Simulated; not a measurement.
# Geometry relaxation of Cu₁₂O (part 1 of 3)

The run: geometry relaxation of Cu₁₂O (slab, 13 atoms in the cell). Method and program: DFT PBE, scalar-relativistic, plane waves, PAW, no spin polarisation.

The structure derives from an entry of the Crystallography Open Database. The input holds or restrains some coordinates. Forces given for the steps count only the free coordinates.

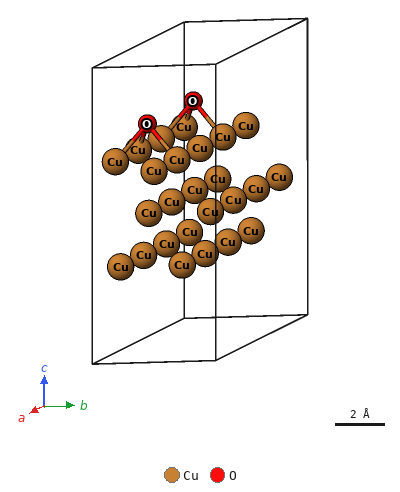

Figure 1. The input geometry (ball-and-stick view of the 2 × 1 repeat of the cell, with the vacuum cut short, seen slightly off an axis). An atom can appear more than once, as a periodic image.

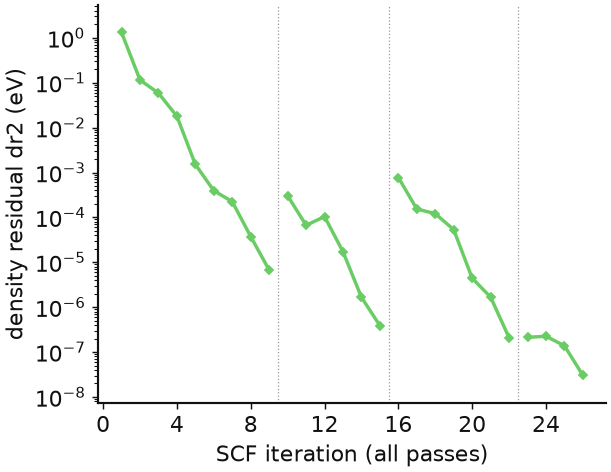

Figure 2. Convergence of the self-consistent field: density residual dr2 against the SCF iteration. The dotted lines part the SCF passes of the relaxation: geometry steps, rejected trials and re-solves on a re-selected basis. The passes take 9, 6, 7 and 4 iterations.

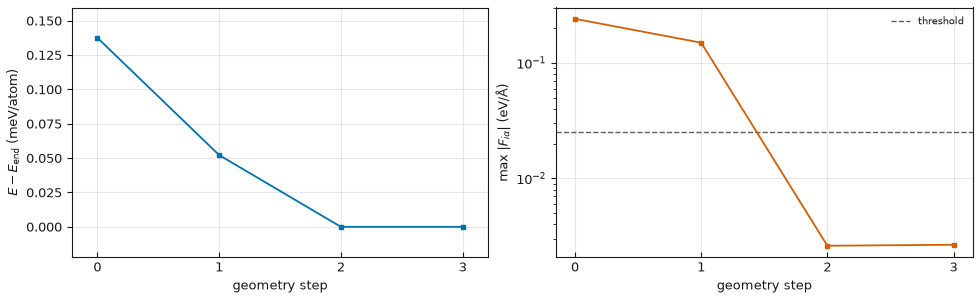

Figure 3. Progress of the restrained relaxation, step by step (the first geometry is step 0 here and step 1 in the log). O13 moves most: 0.015 Å. Cu stays in place. The cell doesn't change. Among the contacts that change: Cu9–O13 1.744 → 1.733 Å, Cu12–O13 2.035 → 2.025 Å, Cu11–O13 2.289 → 2.280 Å. After 3 geometry steps the energy has fallen by 0.1 meV per atom. The largest force component goes from 0.24 to 0.0027 eV/Å. (Atoms are counted from 1 in the order of the input.)

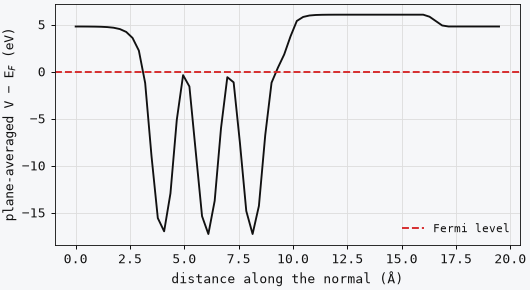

Figure 4. Plane average of the electrostatic potential energy of an electron across the cell, from the Fermi level. The vacuum level lies 6.05 eV above the Fermi level on the upper side and 4.80 eV on the lower.

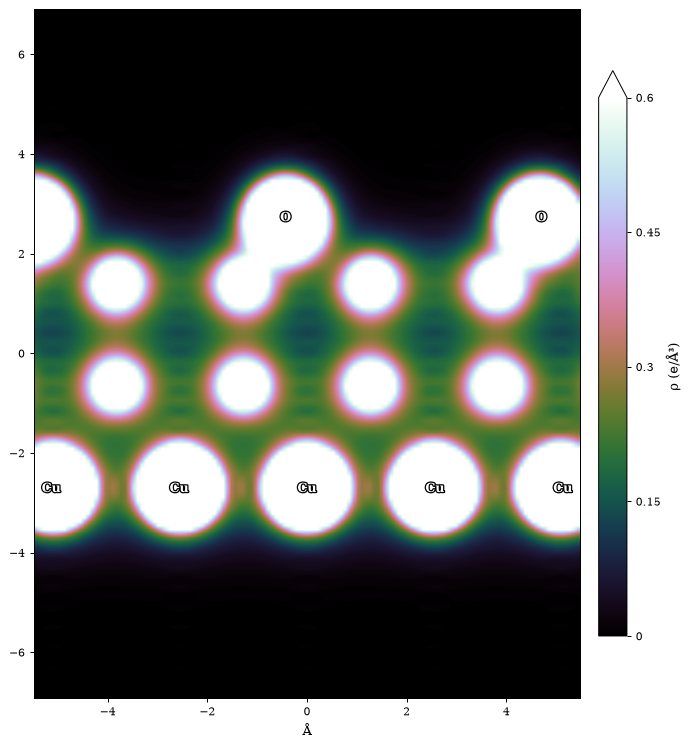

Figure 5. Valence electron density on the (010) plane of the calculation cell, a cut from vacuum to vacuum. The section cuts through Cu and O sites. The density dies away to nearly zero in the vacuum. The fields are those of the smooth PAW valence density.

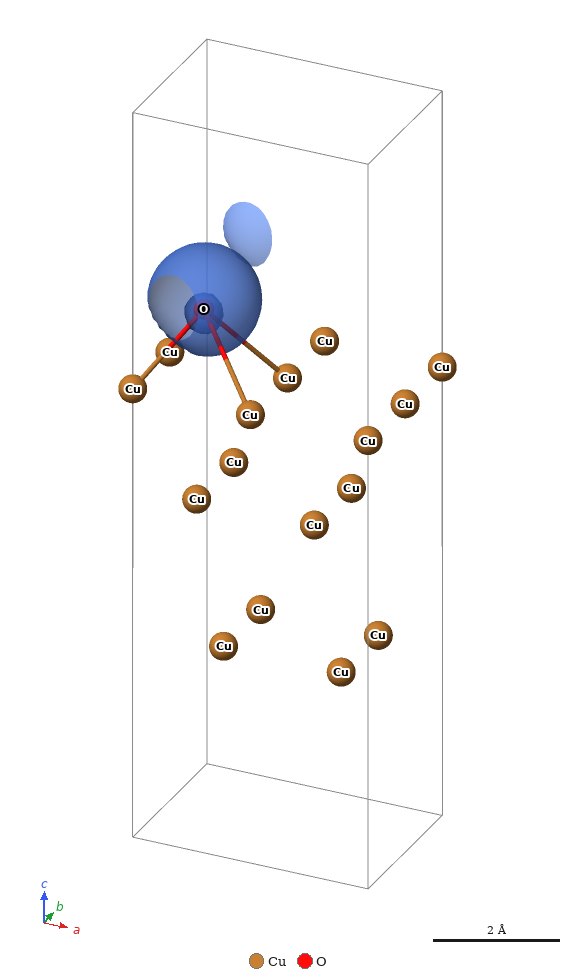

Figure 6. Isosurface of the ELF at 0.65 (blue), seen slightly off an axis. Core shells and regions of very low density are left out. Sticks mark near contacts. Along the contacts the grid gives the following. Cu–O (1.73 Å): the ELF is about 0.30 at the midpoint (a polar contact without a shared pair, in a metal).

The input that produced these results follows, with the program's output.

## Input file
```yaml
crystal:
  lattice:
    - [5.1332392722, 0.0, 0.0]
    - [-2.5666196361, 4.4455156134, 0.0]
    - [0.0, 0.0, 19.6236279128]
  atoms:
    - { symbol: Cu, position: [0.3333333333, 0.1666666667, 0.2038359073] }
    - { symbol: Cu, position: [0.3333333333, 0.6666666667, 0.2038359073] }
    - { symbol: Cu, position: [0.8333333333, 0.1666666667, 0.2038359073] }
    - { symbol: Cu, position: [0.8333333333, 0.6666666667, 0.2038359073] }
    - { symbol: Cu, position: [0.1666666667, 0.3333333333, 0.3089002473] }
    - { symbol: Cu, position: [0.1666666667, 0.8333333333, 0.3089002473] }
    - { symbol: Cu, position: [0.6666666667, 0.3333333333, 0.3089002473] }
    - { symbol: Cu, position: [0.6666666667, 0.8333333333, 0.3089002473] }
    - { symbol: Cu, position: [0.0, 0.0, 0.4139717665] }
    - { symbol: Cu, position: [0.0, 0.5, 0.4139717665] }
    - { symbol: Cu, position: [0.5, 0.0, 0.4139717665] }
    - { symbol: Cu, position: [0.5, 0.5, 0.4139717665] }
    - { symbol: O, position: [0.25, 0.1666666667, 0.4816180406] }
basis:
  ecutwfc: 420
kpoints:
  mp_grid: { grid: [6, 6, 1] }
hamiltonian:
  xc: pbe
scf:
  occupations: { method: gaussian, width: 0.1 }
output:
  forces: true
  eigenvalues: true
  write_density: true
  write_potential: true
  elf: true
  volumetric_format: npy
relax:
  adjacent_minimum: "off"
  f_tol: 0.025
  max_steps: 16
  constraints:
    - { sites: [0, 1, 2, 3, 4, 5, 6, 7, 8, 9, 10, 11] }
    - { sites: [12], fix: xy }
efield:
  axis: 3
  dipole_correction: true
  ramp_width: 0.04
```

Launch command:
```bash
dft run input.yaml --threads 4 --pin off --max-ram 12288MiB --backend cpu --events-out ev --progress --plain --runs-dir out
```

## Output
```
Engine: dft, aarch64-unknown-linux-gnu
Pseudopotentials: kind: paw
Pseudopotential: Cu, paw, valence charge 19, recommended cutoff 420 eV (normal), Cu.paw
Pseudopotential: O, paw, valence charge 6, recommended cutoff 420 eV (normal), O.paw
Functional definition: PBE
  parameter kappa = 0.804
  parameter beta = 0.06672455060314922
  exchange = pbe_x(kappa = kappa, mu = beta*pi^2/3)
  correlation = pbe_c(beta = beta)
Crystal: 13 atoms, lattice volume = 447.809 Å³
Basis set: ecut = 420 eV, 8735 PW (Γ), exchange–correlation on 72×72×270 points (8 copies of the dense FFT grid, shifted against one another)
Bands: 141, of which v1, the nominal top of the filled ones, is band 117 counted from 1 (116 counted from 0)
Symmetry: 1 space group operations
Space group: P1 (ITA 1), of the structure as read, at distance tolerance 7.7e-5 Å
k-points: 20 of 36 (time reversal used)
Non-local potential: Cu, projectors of the file, l = 0: 3, l = 1: 2, l = 2: 3, l = 3: 1
Non-local potential: O, projectors of the file, l = 0: 2, l = 1: 2, l = 2: 1
PAW form: soft (Blöchl's): semilocal exchange-correlation on the pseudo side does not see the compensation charge
PAW one-centre angular grid: Cu, 590 points (default); XC on 64 Gauss nodes
PAW one-centre angular grid: O, 110 points (default); XC on 64 Gauss nodes
Initial density: superposition of atomic densities (neutral atoms: chi_scale 0, normalization atom), corrected by the library's trained network
Initial wavefunctions: pseudopotential atomic-orbital guess
Functional: x = pbe(κ = 0.804, μ = 0.2195149727645171), c = pbe(β = 0.06672455060314922)
SCF iter   1: F=—  HF=-80064.229178 eV  |F-HF|=—  |Δ(HF+E_count)|=         —  Δρ=8.64e-3  dr2=1.32e0  ethr=1.77e-3  p=-0.216 e·Å  D=-8.74e-2 V/Å  ΔV_dip=1.71 eV  dr2_dipole=4.80e-1  V_vac-E_F(+/−)=6.28/4.57 eV  ⟨swp⟩=7.6  Hψ=11976  notcnv=0  defer=168
efield: sawtooth ramp at fractional position 0.8227 (placed from the atoms, in the widest stretch of the axis that holds none; the zero of the levels goes with the place), width 0.0400; the density the first Hamiltonian is built on has a dipole p = -0.216 e·Å; the dipole correction subtracts the counter field D = -8.74e-2 V/Å, which shifts the + side's vacuum level by +1.71 eV against the − side's; the planar-averaged density in the ramp window peaks in size at 6.5e-5 e/Å³
preconditioner: auto → LDOS  [metal: Δε(μ)=0.012 eV  Ē_g=8.491 eV  σ=0.100 eV  W_gap=0.07  n_scr=98 (ndim 8)  ℏωp=20.6 eV  f_vac=0.618  D(μ)=8.31/eV (n_scr^D=52)  β→1.0]
SCF iter   2: F=—  HF=-80064.201804 eV  |F-HF|=—  |Δ(HF+E_count)|=   2.74e-2  Δρ=5.11e-3  dr2=1.15e-1  ethr=5.64e-4  p=-0.173 e·Å  D=-7.01e-2 V/Å  ΔV_dip=1.37 eV  dr2_dipole=1.31e-2  V_vac-E_F(+/−)=6.14/4.77 eV  ⟨swp⟩=2.0  Hψ=3399  notcnv=0  defer=321
SCF iter   3: F=—  HF=-80064.202411 eV  |F-HF|=—  |Δ(HF+E_count)|=   6.07e-4  Δρ=3.72e-3  dr2=5.87e-2  ethr=4.91e-5  p=-0.174 e·Å  D=-7.04e-2 V/Å  ΔV_dip=1.38 eV  dr2_dipole=1.06e-2  V_vac-E_F(+/−)=6.14/4.76 eV  ⟨swp⟩=2.0  Hψ=3990  notcnv=0  defer=321
SCF iter   4: F=—  HF=-80064.197479 eV  |F-HF|=—  |Δ(HF+E_count)|=   4.93e-3  Δρ=2.14e-3  dr2=1.79e-2  ethr=2.51e-5  p=-0.168 e·Å  D=-6.80e-2 V/Å  ΔV_dip=1.33 eV  dr2_dipole=2.80e-3  V_vac-E_F(+/−)=6.10/4.76 eV  ⟨swp⟩=2.0  Hψ=4070  notcnv=0  defer=321
SCF iter   5: F=—  HF=-80064.195687 eV  |F-HF|=—  |Δ(HF+E_count)|=   1.79e-3  Δρ=4.99e-4  dr2=1.51e-3  ethr=7.65e-6  p=-0.165 e·Å  D=-6.68e-2 V/Å  ΔV_dip=1.31 eV  dr2_dipole=2.36e-4  V_vac-E_F(+/−)=6.10/4.79 eV  ⟨swp⟩=2.3  Hψ=4487  notcnv=0  defer=297
SCF iter   6: F=—  HF=-80064.195770 eV  |F-HF|=—  |Δ(HF+E_count)|=   8.27e-5  Δρ=1.82e-4  dr2=3.94e-4  ethr=6.47e-7  p=-0.164 e·Å  D=-6.64e-2 V/Å  ΔV_dip=1.30 eV  dr2_dipole=5.32e-5  V_vac-E_F(+/−)=6.09/4.79 eV  ⟨swp⟩=2.0  Hψ=3631  notcnv=0  defer=297
SCF iter   7: F=—  HF=-80064.195887 eV  |F-HF|=—  |Δ(HF+E_count)|=   1.17e-4  Δρ=2.23e-4  dr2=2.24e-4  ethr=1.68e-7  p=-0.164 e·Å  D=-6.62e-2 V/Å  ΔV_dip=1.30 eV  dr2_dipole=8.30e-6  V_vac-E_F(+/−)=6.09/4.79 eV  ⟨swp⟩=2.0  Hψ=3762  notcnv=0  defer=297
SCF iter   8: F=—  HF=-80064.195872 eV  |F-HF|=—  |Δ(HF+E_count)|=   1.50e-5  Δρ=6.89e-5  dr2=3.74e-5  ethr=9.56e-8  p=-0.164 e·Å  D=-6.62e-2 V/Å  ΔV_dip=1.30 eV  dr2_dipole=9.66e-8  V_vac-E_F(+/−)=6.09/4.80 eV  ⟨swp⟩=2.2  Hψ=3548  notcnv=0  defer=297
SCF iter   9: F=-80064.195884 eV  HF=-80064.195879 eV  |F-HF|=5.02e-6  |Δ(HF+E_count)|=   7.11e-6  Δρ=3.35e-5  dr2=6.71e-6  ethr=6.68e-9  p=-0.164 e·Å  D=-6.62e-2 V/Å  ΔV_dip=1.30 eV  dr2_dipole=6.30e-7  V_vac-E_F(+/−)=6.09/4.80 eV  ⟨swp⟩=25.1  Hψ=32986  notcnv=0
SCF 1 converged in 9 iterations: F = -80064.195884 eV  dr2 = 6.71e-6
  greatest PAW one-centre occupation: 1.000 electrons in one spin orbital (limit 2), on the Cu atom at site 9 (counted from 0), in its partial waves of l = 0
relax step   1: F+E_penalty+E_count = -80064.19588400 eV  Δ(F+E_penalty+E_count) = +0.000e0 eV  max|allowed force component| = 2.412e-1 eV/Å  Δτ_max = 0.0000 Å  (9 SCF iters, dr2 threshold 1.56e-5 eV, accepted)
Initial density: handed on by an earlier stage of this run
Initial wavefunctions: those handed on with the density
iter 1 solved again at ethr=1.32e-7 eV; its pass at ethr=3.10e-3 eV (dr2=3.08e-4 eV) is discarded
SCF iter   1: F=—  HF=-80064.197043 eV  |F-HF|=—  |Δ(HF+E_count)|=         —  Δρ=2.95e-4  dr2=3.03e-4  ethr=1.32e-7  p=-0.164 e·Å  D=-6.62e-2 V/Å  ΔV_dip=1.30 eV  dr2_dipole=5.82e-5  V_vac-E_F(+/−)=6.09/4.79 eV  ⟨swp⟩=2.0  Hψ=8023  notcnv=0  defer=16
efield: sawtooth ramp at fractional position 0.8227 (handed on by an earlier solve), width 0.0400; the density the first Hamiltonian is built on has a dipole p = -0.164 e·Å; the dipole correction subtracts the counter field D = -6.62e-2 V/Å, which shifts the + side's vacuum level by +1.30 eV against the − side's; the planar-averaged density in the ramp window peaks in size at 2.6e-5 e/Å³
preconditioner: auto → LDOS  [metal: Δε(μ)=0.025 eV  Ē_g=8.536 eV  σ=0.100 eV  W_gap=0.14  n_scr=98 (ndim 8)  ℏωp=20.6 eV  f_vac=0.617  D(μ)=9.11/eV (n_scr^D=64)  β→1.0]
SCF iter   2: F=—  HF=-80064.196981 eV  |F-HF|=—  |Δ(HF+E_count)|=   6.21e-5  Δρ=1.26e-4  dr2=6.68e-5  ethr=1.30e-7  p=-0.162 e·Å  D=-6.53e-2 V/Å  ΔV_dip=1.28 eV  dr2_dipole=3.60e-6  V_vac-E_F(+/−)=6.08/4.79 eV  ⟨swp⟩=2.5  Hψ=3899  notcnv=0  defer=16
SCF iter   3: F=—  HF=-80064.197004 eV  |F-HF|=—  |Δ(HF+E_count)|=   2.29e-5  Δρ=1.80e-4  dr2=1.04e-4  ethr=2.85e-8  p=-0.162 e·Å  D=-6.54e-2 V/Å  ΔV_dip=1.28 eV  dr2_dipole=6.55e-6  V_vac-E_F(+/−)=6.08/4.80 eV  ⟨swp⟩=2.0  Hψ=4634  notcnv=0  defer=16
SCF iter   4: F=—  HF=-80064.196987 eV  |F-HF|=—  |Δ(HF+E_count)|=   1.74e-5  Δρ=5.24e-5  dr2=1.72e-5  ethr=2.85e-8  p=-0.162 e·Å  D=-6.54e-2 V/Å  ΔV_dip=1.28 eV  dr2_dipole=3.04e-6  V_vac-E_F(+/−)=6.08/4.79 eV  ⟨swp⟩=2.0  Hψ=3943  notcnv=0  defer=16
iter 5 did not close the SCF: its close was put off until two iterations running show no level that it waits for move by more than its bar (scf_convergence_deferred on its scf_iter line)
SCF iter   5: F=-80064.196993 eV  HF=-80064.196991 eV  |F-HF|=2.28e-6  |Δ(HF+E_count)|=   4.14e-6  Δρ=2.07e-5  dr2=1.66e-6  ethr=1.55e-9  p=-0.162 e·Å  D=-6.53e-2 V/Å  ΔV_dip=1.28 eV  dr2_dipole=3.64e-8  V_vac-E_F(+/−)=6.08/4.80 eV  ⟨swp⟩=16.1  Hψ=26781  notcnv=0
SCF iter   6: F=-80064.196994 eV  HF=-80064.196993 eV  |F-HF|=1.01e-6  |Δ(HF+E_count)|=   2.34e-6  Δρ=8.87e-6  dr2=3.88e-7  ethr=7.09e-10  p=-0.162 e·Å  D=-6.54e-2 V/Å  ΔV_dip=1.28 eV  dr2_dipole=3.14e-8  V_vac-E_F(+/−)=6.08/4.80 eV  ⟨swp⟩=13.4  Hψ=24315  notcnv=0
SCF 2 converged in 6 iterations: F = -80064.196994 eV  dr2 = 3.88e-7
relax step   2: F+E_penalty+E_count = -80064.19699428 eV  Δ(F+E_penalty+E_count) = -1.110e-3 eV  max|allowed force component| = 1.498e-1 eV/Å  Δτ_max = 0.0056 Å  (6 SCF iters, dr2 threshold 3.64e-6 eV, accepted)
SCF iter   1: F=—  HF=-80064.197899 eV  |F-HF|=—  |Δ(HF+E_count)|=         —  Δρ=4.78e-4  dr2=7.74e-4  ethr=3.43e-6  p=-0.162 e·Å  D=-6.54e-2 V/Å  ΔV_dip=1.28 eV  dr2_dipole=1.32e-4  V_vac-E_F(+/−)=6.08/4.79 eV  ⟨swp⟩=2.0  Hψ=4811  notcnv=0  defer=57
efield: sawtooth ramp at fractional position 0.8227 (handed on by an earlier solve), width 0.0400; the density the first Hamiltonian is built on has a dipole p = -0.162 e·Å; the dipole correction subtracts the counter field D = -6.54e-2 V/Å, which shifts the + side's vacuum level by +1.28 eV against the − side's; the planar-averaged density in the ramp window peaks in size at 2.6e-5 e/Å³
preconditioner: auto → LDOS  [metal: Δε(μ)=0.007 eV  Ē_g=8.530 eV  σ=0.100 eV  W_gap=0.04  n_scr=98 (ndim 8)  ℏωp=20.6 eV  f_vac=0.618  D(μ)=9.08/eV (n_scr^D=64)  β→1.0]
SCF iter   2: F=—  HF=-80064.197644 eV  |F-HF|=—  |Δ(HF+E_count)|=   2.54e-4  Δρ=1.88e-4  dr2=1.54e-4  ethr=3.31e-7  p=-0.158 e·Å  D=-6.38e-2 V/Å  ΔV_dip=1.25 eV  dr2_dipole=6.65e-6  V_vac-E_F(+/−)=6.05/4.79 eV  ⟨swp⟩=2.7  Hψ=5094  notcnv=0  defer=87
SCF iter   3: F=—  HF=-80064.197679 eV  |F-HF|=—  |Δ(HF+E_count)|=   3.41e-5  Δρ=1.87e-4  dr2=1.21e-4  ethr=6.60e-8  p=-0.159 e·Å  D=-6.42e-2 V/Å  ΔV_dip=1.26 eV  dr2_dipole=9.92e-6  V_vac-E_F(+/−)=6.05/4.79 eV  ⟨swp⟩=2.0  Hψ=4631  notcnv=0  defer=87
SCF iter   4: F=—  HF=-80064.197664 eV  |F-HF|=—  |Δ(HF+E_count)|=   1.42e-5  Δρ=1.17e-4  dr2=5.33e-5  ethr=5.18e-8  p=-0.158 e·Å  D=-6.40e-2 V/Å  ΔV_dip=1.26 eV  dr2_dipole=4.60e-6  V_vac-E_F(+/−)=6.05/4.79 eV  ⟨swp⟩=2.0  Hψ=4625  notcnv=0  defer=87
SCF iter   5: F=—  HF=-80064.197668 eV  |F-HF|=—  |Δ(HF+E_count)|=   3.14e-6  Δρ=2.97e-5  dr2=4.43e-6  ethr=2.28e-8  p=-0.158 e·Å  D=-6.40e-2 V/Å  ΔV_dip=1.26 eV  dr2_dipole=1.82e-7  V_vac-E_F(+/−)=6.05/4.80 eV  ⟨swp⟩=2.0  Hψ=3745  notcnv=0  defer=87
SCF iter   6: F=—  HF=-80064.197671 eV  |F-HF|=—  |Δ(HF+E_count)|=   3.75e-6  Δρ=2.10e-5  dr2=1.67e-6  ethr=5.99e-10  p=-0.158 e·Å  D=-6.40e-2 V/Å  ΔV_dip=1.26 eV  dr2_dipole=7.95e-8  V_vac-E_F(+/−)=6.05/4.80 eV  ⟨swp⟩=18.6  Hψ=29853  notcnv=0
SCF iter   7: F=-80064.197673 eV  HF=-80064.197673 eV  |F-HF|=7.88e-7  |Δ(HF+E_count)|=   1.25e-6  Δρ=6.52e-6  dr2=2.09e-7  ethr=5.99e-10  p=-0.158 e·Å  D=-6.40e-2 V/Å  ΔV_dip=1.26 eV  dr2_dipole=2.93e-9  V_vac-E_F(+/−)=6.05/4.80 eV  ⟨swp⟩=14.4  Hψ=22716  notcnv=0
SCF 3 converged in 7 iterations: F = -80064.197673 eV  dr2 = 2.09e-7
relax step   3: F+E_penalty+E_count = -80064.19767329 eV  Δ(F+E_penalty+E_count) = -6.790e-4 eV  max|allowed force component| = 2.605e-3 eV/Å  Δτ_max = 0.0092 Å  (7 SCF iters, dr2 threshold 1.40e-6 eV, accepted)
iter 1 solved again at ethr=9.09e-11 eV; its pass at ethr=3.10e-3 eV (dr2=2.13e-7 eV) is discarded
```

The PBE relaxation behind this (13 atoms in its input) took 2.3 min of wall time on 4 threads of Arm Neoverse V2, with a peak memory of 2 GiB. The host was shared with other jobs. The program was a development build.
